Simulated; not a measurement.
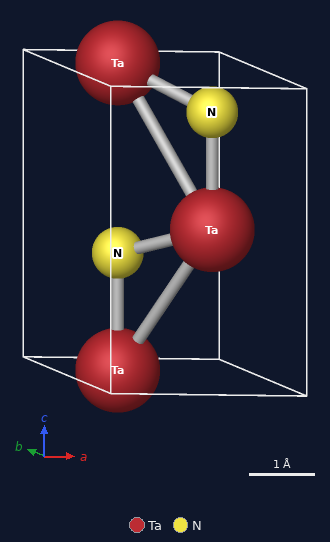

Figure 1. The structure as given in the input (ball-and-stick view of the cell of the calculation, seen slightly off an axis).

# Run report: TaN, single-point calculation

System: TaN (P6₃mc, 4 atoms in the cell).
Method: DFT PBEsol, scalar-relativistic, plane waves, PAW, spin-polarised.

The structure derives from an entry of the Crystallography Open Database. It belongs to a series of runs on one base structure; here: the second end member. Figures and captions count atoms from 1; the log counts them from 0 in places.

### The program's output
```
Engine: dft, x86_64-unknown-linux-gnu
Pseudopotentials: kind: paw
Pseudopotential: Ta, paw, valence charge 13, recommended cutoff 420 eV (normal), Ta.paw
Pseudopotential: N, paw, valence charge 5, recommended cutoff 420 eV (normal), N.paw
Functional definition: PBEsol
  exchange = pbesol_x
  correlation = pbesol_c
Crystal: 4 atoms, lattice volume = 39.837 Å³
Basis set: ecut = 420 eV, 773 PW (Γ), exchange–correlation on 48×48×72 points (8 copies of the dense FFT grid, shifted against one another)
Bands: 23, of which v1, the nominal top of the filled ones, is band 18 counted from 1 (17 counted from 0)
Symmetry: 12 space group operations
Space group: P63mc (ITA 186), of the structure as read, at distance tolerance 3.4e-5 Å
Magnetic group: BNS 186.203 (UNI 1433), of the structure as read, at distance tolerance 3.4e-5 Å
k-points: 21 of 144 (time reversal used)
Non-local potential: Ta, projectors of the file, l = 0: 3, l = 1: 2, l = 2: 2, l = 3: 1
Non-local potential: N, projectors of the file, l = 0: 2, l = 1: 2, l = 2: 1
PAW form: soft (Blöchl's): semilocal exchange-correlation on the pseudo side does not see the compensation charge
PAW frozen core: Ta, regenerated for the run's functional, and the local potential with it (the file was generated under x = pbe(κ = 0.804, μ = 0.2195149727645171), c = pbe(β = 0.06672455060314922))
PAW frozen core: N, regenerated for the run's functional, and the local potential with it (the file was generated under x = pbe(κ = 0.804, μ = 0.2195149727645171), c = pbe(β = 0.06672455060314922))
PAW one-centre angular grid: Ta, 590 points (default); XC on 64 Gauss nodes
PAW one-centre angular grid: N, 110 points (default); XC on 64 Gauss nodes
Initial density: superposition of atomic densities (chi_scale 0.1, normalization cell, long waves kept (reshape's long-wave potential 0.00 eV rms))
Starting moments: Σ|m| = 2 μB on 2 of 4 sites
Initial wavefunctions: pseudopotential atomic-orbital guess
Functional: x = pbesol(κ = 0.804, μ = 0.12345679012345678), c = pbesol(β = 0.046)
SCF iter   1: F=—  HF=-20369.677715 eV  |F-HF|=—  |Δ(HF+E_count)|=         —  Δρ=7.01e-2 (↑6.54e-2 ↓7.01e-2)  dr2=4.70e0  dr2_m=6.20e-1  M=0.254 μB ∫|m|=0.315 μB  β_m=0.30  ethr=3.10e-3  ⟨swp⟩=5.3  Hψ=4422  notcnv=0
preconditioner: auto → Kerker (q_TF=auto, 2.683 Å⁻¹)  [metal: Δε(μ)=0.040 eV  Ē_g=11.629 eV  σ=0.100 eV  W_gap=0.22  n_scr=10 (ndim 8)  ℏωp=26.3 eV  f_vac=0.000  D(μ)=2.13/eV (n_scr^D=22)]
spin=Collinear: Kerker preconditioning applied to the charge; magnetization (m = ρ↑ − ρ↓) channel mixes plain (no charge-response kernel on spin).
SCF iter   2: F=—  HF=-20368.967501 eV  |F-HF|=—  |Δ(HF+E_count)|=   7.10e-1  Δρ=4.61e-2 (↑3.92e-2 ↓4.61e-2)  dr2=1.51e0  dr2_m=3.32e-1  M=0.158 μB ∫|m|=0.220 μB  β_m=0.30  ethr=3.10e-3  ⟨swp⟩=2.1  Hψ=1761  notcnv=0  defer=23
SCF iter   3: F=—  HF=-20368.709550 eV  |F-HF|=—  |Δ(HF+E_count)|=   2.58e-1  Δρ=2.93e-2 (↑2.05e-2 ↓2.93e-2)  dr2=1.87e-1  dr2_m=1.69e-1  M=0.144 μB ∫|m|=0.184 μB  β_m=0.30  ethr=3.10e-3  ⟨swp⟩=2.0  Hψ=1542  notcnv=0  defer=23
SCF iter   4: F=—  HF=-20368.687819 eV  |F-HF|=—  |Δ(HF+E_count)|=   2.17e-2  Δρ=1.62e-2 (↑1.58e-2 ↓1.62e-2)  dr2=4.82e-3  dr2_m=9.23e-2  M=0.085 μB ∫|m|=0.122 μB  β_m=0.30  ethr=5.18e-4  ⟨swp⟩=3.0  Hψ=2067  notcnv=0  defer=24
SCF iter   5: F=—  HF=-20368.704998 eV  |F-HF|=—  |Δ(HF+E_count)|=   1.72e-2  Δρ=1.19e-2 (↑1.19e-2 ↓1.14e-2)  dr2=1.94e-3  dr2_m=4.83e-2  M=0.065 μB ∫|m|=0.093 μB  β_m=0.30  ethr=1.34e-5  ⟨swp⟩=1.5  Hψ=1135  notcnv=0  defer=24
SCF iter   6: F=—  HF=-20368.716575 eV  |F-HF|=—  |Δ(HF+E_count)|=   1.16e-2  Δρ=8.33e-3 (↑8.25e-3 ↓8.33e-3)  dr2=3.75e-5  dr2_m=2.51e-2  M=0.052 μB ∫|m|=0.073 μB  β_m=0.30  ethr=5.39e-6  ⟨swp⟩=2.0  Hψ=1301  notcnv=0  defer=24
SCF iter   7: F=—  HF=-20368.721692 eV  |F-HF|=—  |Δ(HF+E_count)|=   5.12e-3  Δρ=6.02e-3 (↑5.98e-3 ↓6.02e-3)  dr2=2.19e-5  dr2_m=1.31e-2  M=0.041 μB ∫|m|=0.058 μB  β_m=0.30  ethr=1.04e-7  ⟨swp⟩=2.4  Hψ=1868  notcnv=0  defer=24
Mixer restart at iter 7: flushing history
spin-set hold released at iteration 7 (site moments contracting): the magnetisation degrees of freedom join the quasi-Newton model from the next iteration; the mixer history was flushed
SCF iter   8: F=—  HF=-20368.724468 eV  |F-HF|=—  |Δ(HF+E_count)|=   2.78e-3  Δρ=4.37e-3 (↑4.34e-3 ↓4.37e-3)  dr2=1.51e-5  dr2_m=6.92e-3  M=0.032 μB ∫|m|=0.045 μB  β_m=0.65  ethr=6.09e-8  ⟨swp⟩=3.0  Hψ=2061  notcnv=0  defer=24
SCF iter   9: F=—  HF=-20368.727862 eV  |F-HF|=—  |Δ(HF+E_count)|=   3.39e-3  Δρ=2.46e-4 (↑2.46e-4 ↓2.32e-4)  dr2=8.72e-7  dr2_m=2.06e-5  M=0.003 μB ∫|m|=0.006 μB  β_m=0.82  ethr=4.18e-8  ⟨swp⟩=3.0  Hψ=2107  notcnv=0  defer=24
SCF iter  10: F=—  HF=-20368.727904 eV  |F-HF|=—  |Δ(HF+E_count)|=   4.22e-5  Δρ=9.01e-5 (↑7.84e-5 ↓9.01e-5)  dr2=2.29e-7  dr2_m=2.55e-6  M=0.001 μB ∫|m|=0.002 μB  β_m=0.91  ethr=2.42e-9  ⟨swp⟩=3.0  Hψ=1923  notcnv=0  defer=24
SCF iter  11: F=—  HF=-20368.727908 eV  |F-HF|=—  |Δ(HF+E_count)|=   4.06e-6  Δρ=1.33e-5 (↑1.33e-5 ↓7.74e-6)  dr2=1.28e-7  dr2_m=8.90e-9  M=0.000 μB ∫|m|=0.000 μB  β_m=0.83  ethr=2.78e-10  ⟨swp⟩=9.2  Hψ=4893  notcnv=0
iter 12 did not close the SCF: its close was put off for a magnetic moment that had not settled (scf_convergence_deferred on its scf_iter line)
SCF iter  12: F=-20368.727908 eV  HF=-20368.727908 eV  |F-HF|=9.97e-10  |Δ(HF+E_count)|=   2.30e-8  Δρ=3.00e-6 (↑2.78e-6 ↓3.00e-6)  dr2=3.77e-9  dr2_m=2.13e-9  M=0.000 μB ∫|m|=0.000 μB  β_m=0.91  ethr=2.78e-10  ⟨swp⟩=4.0  Hψ=2946  notcnv=0
SCF iter  13: F=-20368.727908 eV  HF=-20368.727908 eV  |F-HF|=4.37e-11  |Δ(HF+E_count)|=   2.56e-9  Δρ=5.19e-7 (↑5.19e-7 ↓4.11e-7)  dr2=2.88e-10  dr2_m=2.24e-11  M=0.000 μB ∫|m|=0.000 μB  ethr=1.05e-11  ⟨swp⟩=1.0  Hψ=2501  notcnv=0
WARN: the starting moments were not kept: the SCF closed with an absolute magnetisation of 6.1e-6 μB, where they sum to 2 μB in size (2 sites). That is at most 0.1 of that sum. Measured as dr2_m measures the in/out step, that magnetisation stands 3.8e-12 eV from none, at or under the dr2_threshold of 1.0e-7 eV: it is no larger than a step whose dr2_m would equal this threshold. The system may hold no moment; this SCF shows only that its start led to no more than that. To try another start: raise the starting moments (crystal.atoms[].spin, magnetization.per_species, magnetization.initial_magnetization, or on a non-collinear deck that types none of these the spinor_matrix: blocks that start its atoms; where the total moment is fixed, keep their sum and leave initial_magnetization as it is; typed ones take the place of any that the run laid by itself, positive ones on a crystal's lanthanoids without a Hubbard term where scf.initial_density.shell_occupations: [] is typed) or, if the notice of its spin-set hold's release reads "site moments contracting" or "site moments show no strong build", lengthen the hold (scf.mixing.spin_hold: { on: { confirm: 4 } }). Each may lead to a state that holds a moment. A second SCF, from the converged charge density, with the starting moments and any scf.initial_density.shell_occupations laid on it anew, would have followed, and was not run: the deck does not ask for one (magnetization.retry_lost_moments is false, the default). To let it run, set magnetization.retry_lost_moments: true and run the deck again, where that key's refused combinations let it; where memory then withholds it, that run's warning says so.
SCF 1 converged in 13 iterations: F = -20368.727908 eV  dr2 = 2.88e-10
  greatest PAW one-centre occupation: 1.000 electrons in one spin orbital (limit 2), on the Ta atom at site 1 (counted from 0), in its partial waves of l = 0
```

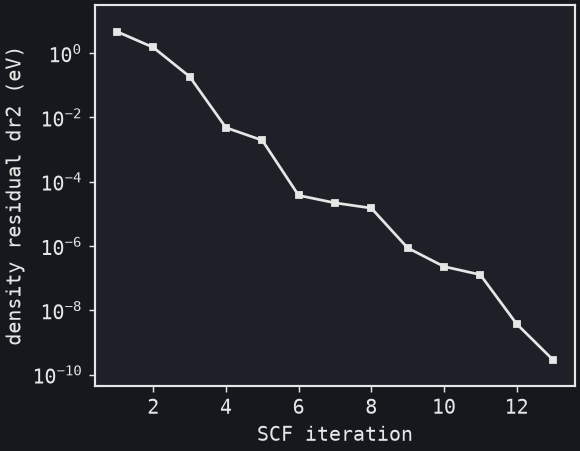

Figure 2. Convergence of the self-consistent field: density residual dr2 against the SCF iteration. The residual falls at every step.

```
SCF converged after 13 iterations
Magnetization: 0.0000 μB (18.0000 up, 18.0000 down)
Absolute magnetization: 0.0000 μB (∫|ρ↑−ρ↓|, with the PAW one-centre terms)
Spin contamination: 0.0000 ħ² per cell (⟨S²⟩ above its minimum at these occupations)
Per-site moments (μB) at R_I (Å): [(-1.0515947541607886e-7, 0.7675618604885946), (-1.0515947534414091e-7, 0.7675618604885946), (4.5121954100574417e-7, 0.7675618604885946), (4.512195410724576e-7, 0.7675618604885946)]
Free energy (F): -20368.727908 eV
Harris-Foulkes:  -20368.727908 eV  (|F-HF|=4.37e-11)
Internal energy: -20368.721253 eV  (E = F + TS)
E sigma→0 (E₀):  -20368.724581 eV
Entropy (-TS):   -0.006654 eV (-1.664 meV/atom)
Fermi energy:    22.446298 eV
--- Per-component energies (eV) ---
  E_band       = -53.082420
  E_kinetic    = 1041.924261
  E_local      = -1350.327459  (includes V_loc(G=0)·N_el)
  E_nonlocal   = 139.694260
  E_hartree    = 485.784123
  E_xc         = -565.208727
  E_vxc        = -575.359995  (∫ρ·V_xc dr)
  E_paw        = -16799.751630  (= ΣΔE_a)
  E_vpaw       = -280.582121  (= ΣTr[D̂ρ^β])
  E_aug_tail   = 0.000607  (compensation charges beyond the density's cutoff)
  E_ewald      = -3321.320179
  E_core_change = 0.483491  (= ΣΔE_core)
  E_smearing   = -0.006654  (= −TS)
  E_closure    = 0.000000  (closes the sum)
  Σ components = -20368.727908   (vs F -20368.727908, Δ=0.00e0)
--- Forces (eV/Å), atoms counted from 1 ---
  atom   1  Ta     0.00000000    -0.00000000     1.31611220
  atom   2  Ta     0.00000000     0.00000000     1.31611220
  atom   3  N      0.00000000    -0.00000000    -1.31610476
  atom   4  N     -0.00000000     0.00000000    -1.31610476
  max |Σ_I F_I| component: 1.49e-5 eV/Å
--- Stress (GPa, compression-positive) ---
      128.043463      -0.000000       0.000000
        0.000000     128.043463       0.000000
       -0.000000      -0.000000     119.526020
  P = ⅓ Tr σ = 125.2043 GPa (1252.043 kbar)
--- Band table (eV; the first three rows and the last of 42) ---
  k-point 0 ↑: bands = ["-45.7470", "-45.6450", "-13.6125", "-12.4338", "-12.4338", "-12.2278", "-12.2278", "-12.2039", "3.3197", "4.9916", "13.7080", "13.7080", "14.0553", "14.7433", "14.7433", "15.0921", "21.5550", "21.5550", "22.1696", "24.3854", "25.1320", "25.1320", "27.1718"]
  k-point 1 ↑: bands = ["-45.7322", "-45.6601", "-13.4264", "-12.4339", "-12.4040", "-12.4040", "-12.2584", "-12.2584", "3.7049", "4.9037", "13.6588", "13.8054", "13.8054", "14.2948", "14.5294", "14.5294", "22.1585", "22.1585", "22.9418", "24.9569", "25.0023", "25.0023", "27.9633"]
  k-point 2 ↑: bands = ["-45.6963", "-45.6963", "-12.9518", "-12.9518", "-12.3316", "-12.3316", "-12.3316", "-12.3316", "4.4597", "4.4597", "13.4428", "13.4428", "14.1113", "14.1113", "14.1113", "14.1113", "23.6787", "23.6787", "23.6787", "23.6787", "24.2965", "24.2965", "29.3827"]
  k-point 20 ↓: bands = ["-45.6307", "-45.6307", "-13.4679", "-13.4679", "-12.9134", "-12.9134", "-12.4721", "-12.4721", "5.9622", "5.9622", "13.6976", "13.6976", "14.7999", "14.7999", "16.3790", "16.3790", "20.5414", "20.5414", "24.5450", "24.5450", "25.5815", "25.5815", "27.0027"]
--- Löwdin populations: 4 sites ---
  site symbol       q [e]    m [muB]
     0     Ta     12.4025    -0.0000
     1     Ta     12.4025    -0.0000
     2      N      5.4918     0.0000
     3      N      5.4918     0.0000
  spilling = 0.005870 (of n_electrons = 36.000000)
```

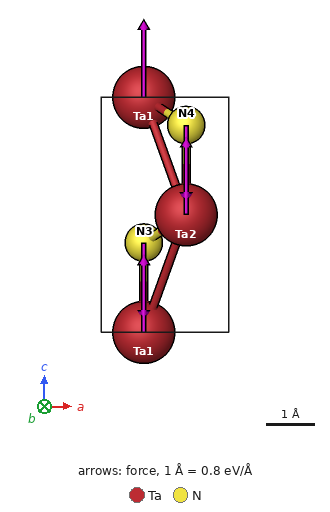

Figure 3. Forces on the atoms as pink arrows (ball-and-stick view of the cell of the calculation, along the b axis; atoms are numbered from 1 in the order of the input). The largest act on Ta1, Ta2 (1.32 eV/Å); N3, N4 (1.32 eV/Å). The geometry is not a stationary point of this energy.

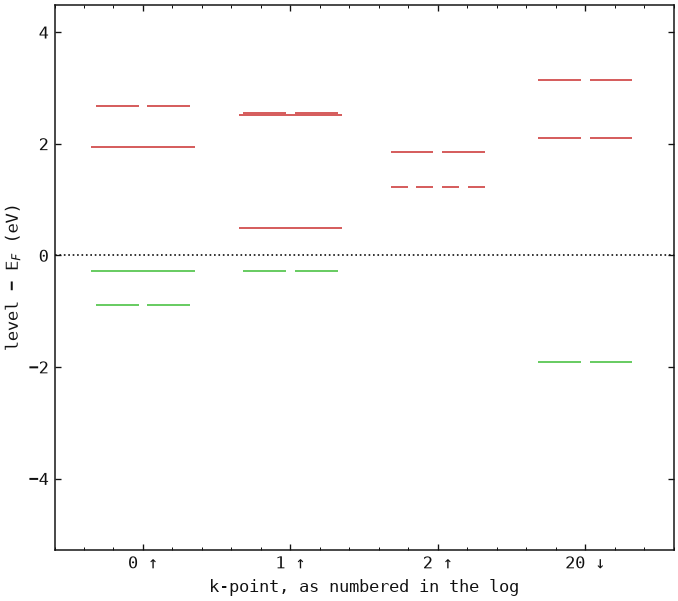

Figure 4. Kohn–Sham levels near the Fermi level (dotted) at the few k-points that the log prints; levels within 0.02 eV of each other stand side by side. The system is metallic on the full mesh.

This output came from the following input.

### Input file
```yaml
crystal:
  lattice:
    - [3.0632094889, 0.0, 0.0]
    - [-1.5316047444, 2.6528172345, 0.0]
    - [0.0, 0.0, 4.9023515193]
  atoms:
    - { symbol: Ta, position: [0.3333333333, 0.6666666667, -0.0009977079], spin: 1.0 }
    - { symbol: Ta, position: [0.6666666667, 0.3333333333, 0.4990022921], spin: 1.0 }
    - { symbol: "N", position: [0.3333333333, 0.6666666667, 0.3809977079] }
    - { symbol: "N", position: [0.6666666667, 0.3333333333, 0.8809977079] }
basis:
  ecutwfc: 420
kpoints:
  mp_grid: { grid: [6, 6, 4] }
hamiltonian:
  xc: pbesol
scf:
  occupations: { method: gaussian, width: 0.1 }
  lower_state_search: "off"
output:
  forces: true
  stress: true
  eigenvalues: true
  populations: true
magnetization:
  spin_polarized: true
```

Command:
```bash
dft run input.yaml --threads 2 --pin off --max-ram 5120MiB --backend cpu --events-out ev --progress --plain --runs-dir out
```

### Summary

- outcome: converged
- space group (tolerance 0.01 Å): P6₃mc (186)
- electrons treated: 36
- free energy: −20368.7279 eV
- Fermi energy: 22.446 eV
- gap on the k-point mesh: none (metallic)
- net moment of the cell: 0.00 μB
- integrated absolute moment: 0.00 μB
- pressure: 125.20 GPa
- largest force (length of the vector): 1.316 eV/Å
- hardware: 2 threads of Intel Xeon @ 2.50GHz (Skylake/Cascade Lake), 64 GiB of memory available, shared host
- wall time: 3.8 s (CPU time 6.9 s)
- peak memory: 0.39 GiB

### Remarks

Warnings of the run: some starting moments were not kept. Spin–orbit coupling is left out, which matters for Ta. The cell is under a pressure of 125 GPa at this level, so it is not at its equilibrium volume.
